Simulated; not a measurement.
**Run report: MoTe2, single-point calculation**

- system: MoTe2 (6 atoms in the cell)
- method: DFT PBEsol, scalar-relativistic, plane waves, PAW, no spin polarisation

The structure derives from a Materials Project entry. It belongs to a series of runs on one base structure; here: functional: PBEsol. Figures and captions count atoms from 1; the log counts them from 0 in places.

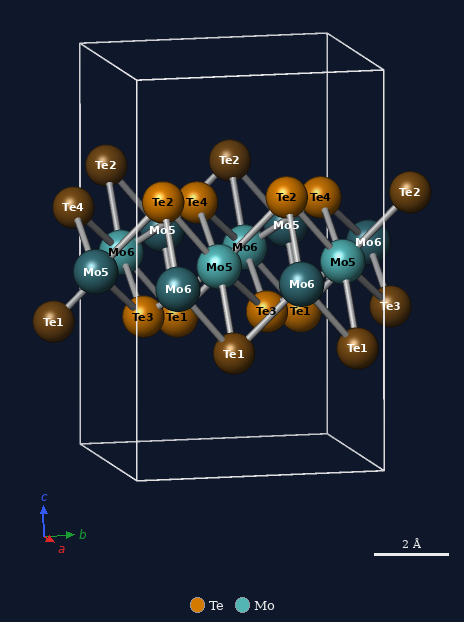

Fig. 1: The structure (ball-and-stick view of the 1 × 2 repeat of the cell, with the vacuum cut short, seen slightly off an axis; neighbours outside the cell are drawn fainter; atoms are numbered from 1 in the order of the input). An atom can appear more than once, as a periodic image.

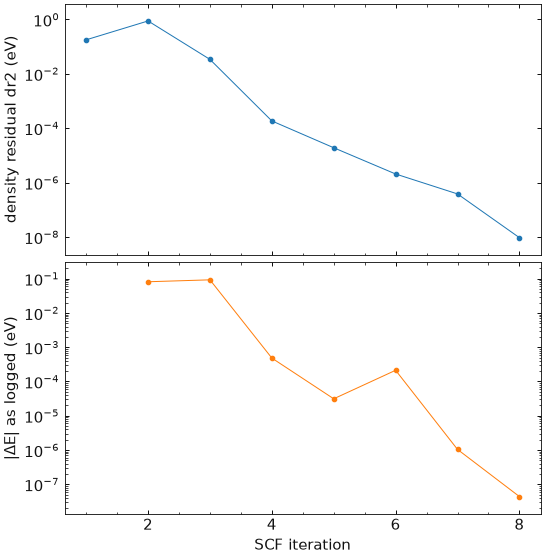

Fig. 2: Convergence of the self-consistent field: density residual dr2 and size of the energy change against the SCF iteration. The residual comes down, with one marked jump up, by a factor of about 5, at step 2.

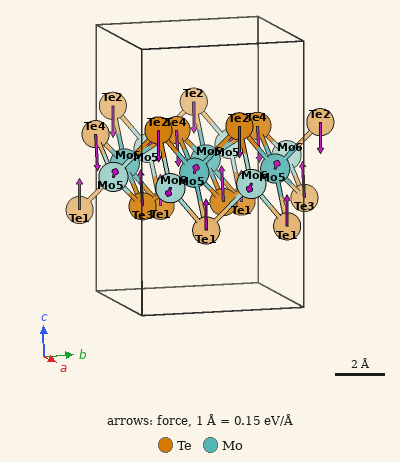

Fig. 3: Forces on the atoms as pink arrows (ball-and-stick view of the 1 × 2 repeat of the cell, with the vacuum cut short, seen slightly off an axis; neighbours outside the cell are drawn fainter; atoms are numbered from 1 in the order of the input). The largest act on Te3, Te4 (0.23 eV/Å); Te1, Te2 (0.20 eV/Å); Mo5, Mo6 (0.09 eV/Å). The geometry is not a stationary point of this energy.

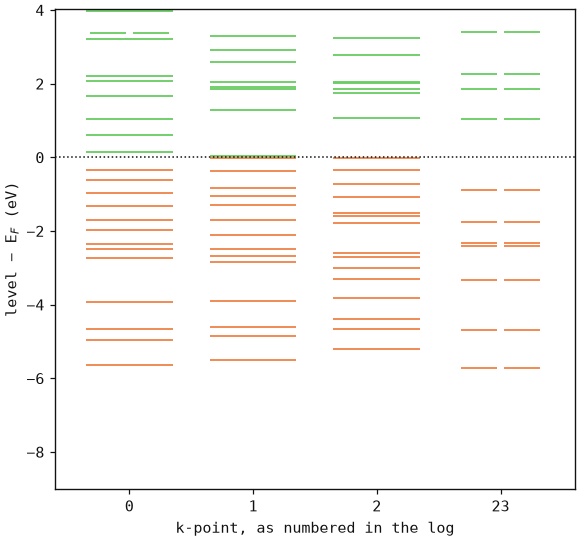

Fig. 4: Kohn–Sham levels near the Fermi level (dotted) at the few k-points that the log prints; levels within 0.02 eV of each other stand side by side. The system is metallic on the full mesh.

The input and output of the run follow.

Input file
```yaml
crystal:
  lattice:
    - [6.3616090156, 0.0, 0.0]
    - [0.0, 3.48040306, 0.0]
    - [-0.0857412231, 0.0, 36.1758904685]
  atoms:
    - { symbol: Te, position: [0.07915213, 0.75, 0.44347268] }
    - { symbol: Te, position: [0.92084787, 0.25, 0.55652732] }
    - { symbol: Te, position: [0.5707489, 0.25, 0.45929642] }
    - { symbol: Te, position: [0.4292511, 0.75, 0.54070358] }
    - { symbol: Mo, position: [0.81865244, 0.75, 0.50253463] }
    - { symbol: Mo, position: [0.18134756, 0.25, 0.49746537] }
basis:
  ecutwfc: 420
kpoints:
  mp_grid: { grid: [6, 10, 1] }
hamiltonian:
  xc: pbesol
scf:
  occupations: { method: gaussian, width: 0.1 }
output:
  forces: true
  stress: true
  eigenvalues: true
```

Run as:
```bash
dft run input.yaml --threads 1 --pin off --max-ram 2560MiB --backend cpu --events-out ev --progress --plain --runs-dir out
```

The program's output
```
Engine: dft, x86_64-unknown-linux-gnu
Pseudopotentials: kind: paw
Pseudopotential: Te, paw, valence charge 16, recommended cutoff 420 eV (normal), Te.paw
Pseudopotential: Mo, paw, valence charge 14, recommended cutoff 420 eV (normal), Mo.paw
Functional definition: PBEsol
  exchange = pbesol_x
  correlation = pbesol_c
Crystal: 6 atoms, lattice volume = 800.969 Å³
Basis set: ecut = 420 eV, 15635 PW (Γ), exchange–correlation on 90×48×486 points (8 copies of the dense FFT grid, shifted against one another)
Bands: 56, of which v1, the nominal top of the filled ones, is band 46 counted from 1 (45 counted from 0)
Symmetry: 4 space group operations
Space group: P21/m (ITA 11), of the structure as read, at distance tolerance 9.3e-5 Å
k-points: 24 of 60
Non-local potential: Te, projectors of the file, l = 0: 2, l = 1: 2, l = 2: 2, l = 3: 2
Non-local potential: Mo, projectors of the file, l = 0: 3, l = 1: 2, l = 2: 2, l = 3: 1
PAW form: soft (Blöchl's): semilocal exchange-correlation on the pseudo side does not see the compensation charge
PAW frozen core: Te, regenerated for the run's functional, and the local potential with it (the file was generated under x = pbe(κ = 0.804, μ = 0.2195149727645171), c = pbe(β = 0.06672455060314922))
PAW frozen core: Mo, regenerated for the run's functional, and the local potential with it (the file was generated under x = pbe(κ = 0.804, μ = 0.2195149727645171), c = pbe(β = 0.06672455060314922))
PAW one-centre angular grid: Te, 590 points (default); XC on 64 Gauss nodes
PAW one-centre angular grid: Mo, 590 points (default); XC on 64 Gauss nodes
Initial density: superposition of atomic densities (neutral atoms: chi_scale 0, normalization atom), corrected by the library's trained network
Initial wavefunctions: pseudopotential atomic-orbital guess
Functional: x = pbesol(κ = 0.804, μ = 0.12345679012345678), c = pbesol(β = 0.046)
SCF iter   1: F=—  HF=-37402.418246 eV  |F-HF|=—  |Δ(HF+E_count)|=         —  Δρ=3.26e-3  dr2=1.77e-1  ethr=1.77e-3  ⟨swp⟩=11.0  Hψ=6213  notcnv=0
preconditioner: auto → LDOS  [metal: Δε(μ)=0.057 eV  Ē_g=7.183 eV  σ=0.100 eV  W_gap=0.31  n_scr=72 (ndim 8)  ℏωp=7.9 eV  f_vac=0.785  D(μ)=1.42/eV (n_scr^D=6)  β→1.0]
SCF iter   2: F=—  HF=-37402.499584 eV  |F-HF|=—  |Δ(HF+E_count)|=   8.13e-2  Δρ=5.27e-3  dr2=8.74e-1  ethr=1.92e-4  ⟨swp⟩=3.8  Hψ=3392  notcnv=0  defer=54  recentre
SCF iter   3: F=—  HF=-37402.407068 eV  |F-HF|=—  |Δ(HF+E_count)|=   9.25e-2  Δρ=1.46e-3  dr2=3.37e-2  ethr=1.92e-4  ⟨swp⟩=3.1  Hψ=2025  notcnv=0  defer=54
SCF iter   4: F=—  HF=-37402.406586 eV  |F-HF|=—  |Δ(HF+E_count)|=   4.82e-4  Δρ=1.41e-4  dr2=1.84e-4  ethr=3.66e-5  ⟨swp⟩=2.0  Hψ=1496  notcnv=0  defer=50
SCF iter   5: F=—  HF=-37402.406617 eV  |F-HF|=—  |Δ(HF+E_count)|=   3.12e-5  Δρ=4.63e-5  dr2=1.90e-5  ethr=2.00e-7  ⟨swp⟩=3.0  Hψ=2675  notcnv=0  defer=50
SCF iter   6: F=—  HF=-37402.406830 eV  |F-HF|=—  |Δ(HF+E_count)|=   2.12e-4  Δρ=1.50e-5  dr2=2.06e-6  ethr=2.07e-8  ⟨swp⟩=2.0  Hψ=2382  notcnv=0  defer=50
SCF iter   7: F=—  HF=-37402.406831 eV  |F-HF|=—  |Δ(HF+E_count)|=   1.04e-6  Δρ=4.78e-6  dr2=3.81e-7  ethr=2.24e-9  ⟨swp⟩=3.5  Hψ=2789  notcnv=0  defer=50
SCF iter   8: F=-37402.406831 eV  HF=-37402.406831 eV  |F-HF|=4.85e-8  |Δ(HF+E_count)|=   4.38e-8  Δρ=1.33e-6  dr2=9.39e-9  ethr=1.09e-10  ⟨swp⟩=17.3  Hψ=6147  notcnv=0
SCF 1 converged in 8 iterations: F = -37402.406831 eV  dr2 = 9.39e-9
  greatest PAW one-centre occupation: 0.999 electrons in one spin orbital (limit 2), on the Mo atom at site 5 (counted from 0), in its partial waves of l = 0
SCF converged after 8 iterations
Free energy (F): -37402.406831 eV
Harris-Foulkes:  -37402.406831 eV  (|F-HF|=4.85e-8)
Internal energy: -37402.399276 eV  (E = F + TS)
E sigma→0 (E₀):  -37402.403053 eV
Entropy (-TS):   -0.007555 eV (-1.259 meV/atom)
Fermi energy:    -1.421349 eV
--- Per-component energies (eV) ---
  E_band       = -2430.521346
  E_kinetic    = 1606.635853
  E_local      = -157203.533472  (includes V_loc(G=0)·N_el)
  E_nonlocal   = -940.282746
  E_hartree    = 78396.828435
  E_xc         = -858.224858
  E_vxc        = -873.494460  (∫ρ·V_xc dr)
  E_paw        = -24628.074320  (= ΣΔE_a)
  E_vpaw       = -1813.503837  (= ΣTr[D̂ρ^β])
  E_aug_tail   = -0.000667  (compensation charges beyond the density's cutoff)
  E_ewald      = 66222.334639
  E_core_change = 1.917859  (= ΣΔE_core)
  E_smearing   = -0.007555  (= −TS)
  E_closure    = -0.000000  (closes the sum)
  Σ components = -37402.406831   (vs F -37402.406831, Δ=0.00e0)
--- Forces (eV/Å), atoms counted from 1 ---
  atom   1  Te    -0.00390503     0.00000000     0.20181784
  atom   2  Te     0.00390503     0.00000000    -0.20181784
  atom   3  Te    -0.04312224     0.00000000     0.22619426
  atom   4  Te     0.04312224     0.00000000    -0.22619426
  atom   5  Mo     0.06684794     0.00000000     0.06630193
  atom   6  Mo    -0.06684794     0.00000000    -0.06630193
  max |Σ_I F_I| component: 2.78e-17 eV/Å
--- Stress (GPa, compression-positive) ---
       -0.644852       0.000000       0.031051
        0.000000      -0.702933       0.000000
        0.031051       0.000000      -0.295970
  P = ⅓ Tr σ = -0.5479 GPa (-5.479 kbar)
--- Band table (eV; the first three rows and the last of 24) ---
  k-point 0: bands = ["-62.3882", "-62.3306", "-38.2821", "-38.2747", "-38.2639", "-38.2631", "-38.2336", "-38.2262", "-38.2139", "-38.1992", "-38.1892", "-38.1866", "-38.1218", "-38.1188", "-38.1064", "-38.1042", "-38.0571", "-38.0463", "-38.0095", "-38.0019", "-37.9925", "-37.9883", "-36.6474", "-36.5744", "-36.5370", "-36.4173", "-36.3680", "-36.2255", "-14.2674", "-13.3109", "-12.5017", "-12.2870", "-7.0534", "-6.3949", "-6.0836", "-5.3608", "-4.1533", "-3.9018", "-3.7843", "-3.3934", "-3.1180", "-2.7424", "-2.3975", "-2.0457", "-1.7564", "-1.2904", "-0.8237", "-0.3733", "0.2507", "0.6550", "0.7964", "1.8045", "1.9413", "1.9518", "2.5576", "2.8642"]
  k-point 1: bands = ["-62.3863", "-62.3315", "-38.2802", "-38.2725", "-38.2643", "-38.2642", "-38.2344", "-38.2272", "-38.2134", "-38.1994", "-38.1893", "-38.1868", "-38.1196", "-38.1168", "-38.1075", "-38.1052", "-38.0576", "-38.0474", "-38.0094", "-38.0020", "-37.9922", "-37.9881", "-36.6460", "-36.5873", "-36.5311", "-36.4279", "-36.3620", "-36.2263", "-14.1563", "-13.2408", "-12.4509", "-12.2158", "-6.9390", "-6.2710", "-6.0412", "-5.3132", "-4.2630", "-4.0892", "-3.9049", "-3.5375", "-3.1355", "-2.7231", "-2.4627", "-2.2625", "-1.7837", "-1.4314", "-1.3909", "-0.1405", "0.4361", "0.4820", "0.6269", "1.1643", "1.4834", "1.8709", "2.7442", "3.0055"]
  k-point 2: bands = ["-62.3808", "-62.3342", "-38.2761", "-38.2678", "-38.2660", "-38.2644", "-38.2365", "-38.2301", "-38.2119", "-38.2001", "-38.1895", "-38.1873", "-38.1142", "-38.1121", "-38.1094", "-38.1076", "-38.0586", "-38.0501", "-38.0091", "-38.0025", "-37.9914", "-37.9877", "-36.6459", "-36.6183", "-36.5161", "-36.4477", "-36.3500", "-36.2311", "-13.8334", "-13.0414", "-12.3159", "-12.0291", "-6.6296", "-6.0729", "-5.8238", "-5.2362", "-4.7140", "-4.4334", "-4.1292", "-4.0249", "-3.2148", "-3.0276", "-2.9455", "-2.5063", "-2.1571", "-1.7764", "-1.4442", "-0.3441", "0.3233", "0.4450", "0.6101", "0.6362", "1.3505", "1.8072", "3.0909", "3.3837"]
  k-point 23: bands = ["-62.3540", "-62.3540", "-38.2756", "-38.2756", "-38.2535", "-38.2535", "-38.2400", "-38.2400", "-38.2053", "-38.2053", "-38.1887", "-38.1887", "-38.1148", "-38.1148", "-38.0979", "-38.0979", "-38.0591", "-38.0591", "-38.0053", "-38.0053", "-37.9878", "-37.9878", "-36.6929", "-36.6929", "-36.4653", "-36.4653", "-36.2842", "-36.2842", "-12.3284", "-12.3284", "-11.9127", "-11.9127", "-7.1534", "-7.1534", "-6.1102", "-6.1102", "-4.7563", "-4.7563", "-3.8296", "-3.8296", "-3.7373", "-3.7373", "-3.1676", "-3.1676", "-2.3046", "-2.3046", "-0.3682", "-0.3682", "0.4414", "0.4414", "0.8399", "0.8399", "1.9814", "1.9814", "3.0607", "3.0607"]
```

Summary

| quantity | value |
| --- | --- |
| outcome | converged |
| space group (tolerance 0.01 Å) | P2₁/m (11) |
| electrons treated | 92 |
| free energy | −37402.4068 eV |
| Fermi energy | −1.421 eV |
| gap on the k-point mesh | none (metallic) |
| pressure | −0.55 GPa |
| largest force (length of the vector) | 0.230 eV/Å |
| hardware | 1 thread of Intel Xeon @ 2.50GHz (Skylake/Cascade Lake), 192 GiB of memory available, shared host |
| wall time | 77 s |
| peak memory | 1.3 GiB |
